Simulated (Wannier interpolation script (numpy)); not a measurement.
# How NbIr turns charge current into spin current

NbIr in the tetragonal space group P4/mmm, with a = 2.850 Å and c = 3.861 Å. PBE with spin–orbit coupling in Quantum ESPRESSO, Wannier interpolation from 5 × 5 × 4 to 60 × 60 × 48 k-points, with Fermi occupations at 300 K. The component σ^z_xy gives the flow along x of spin along z when the field points along y; the unit is (ħ/e) S/cm, and numbers given in ħ/2e are twice as large. Here x lies along a and z along c.

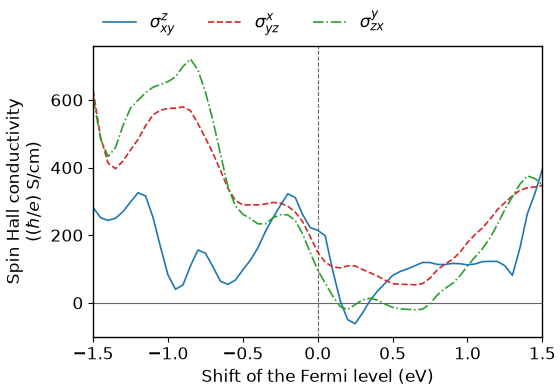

The component σ^z_xy of the neutral crystal, at zero shift, is 214 (ħ/e) S/cm. It is sensitive to the filling: within 0.1 eV to either side it ranges from 96 to 260 (ħ/e) S/cm. σ^z_xy changes sign at about +0.15 and +0.35 eV. σ^z_xy lies farthest from zero at +1.50 eV, the edge of the range, with 395 (ħ/e) S/cm. Other potentials or Wannier functions can move such values by a tenth or more. Small kinks in the curve can come from the finite mesh. The other components shown are σ^x_yz = 150 and σ^y_zx = 97 (ħ/e) S/cm at the Fermi level, so the response depends on how spin and current lie to the crystal axes. The shift moves the filling alone; the bands stay those of the pure crystal. What impurities add to the effect isn't part of this sum.

Unless a measurement is named, the values are calculated.

Wall times in the study that this comes from, which may hold more runs than are used here (PBE, spin-orbit, NbIr, 2 atoms, cutoff 952.4 eV), on shared hosts:

| program | run | k-mesh | hardware | wall time |
| --- | --- | --- | --- | --- |
| Quantum ESPRESSO's pw.x | SCF | 7×7×6 | 2 MPI ranks of Arm Neoverse V2 | 58 s |
| Quantum ESPRESSO's pw.x | states at fixed density | 5×5×4 | 2 MPI ranks of Arm Neoverse V2 | 5.4 min |
| Wannier interpolation script | sums over meshes up to 60×60×48 | 5×5×4 | 2 threads of Arm Neoverse V2 | 48 s |

Each time is that of one step. Some steps read the files of earlier runs, which need not all be listed here.
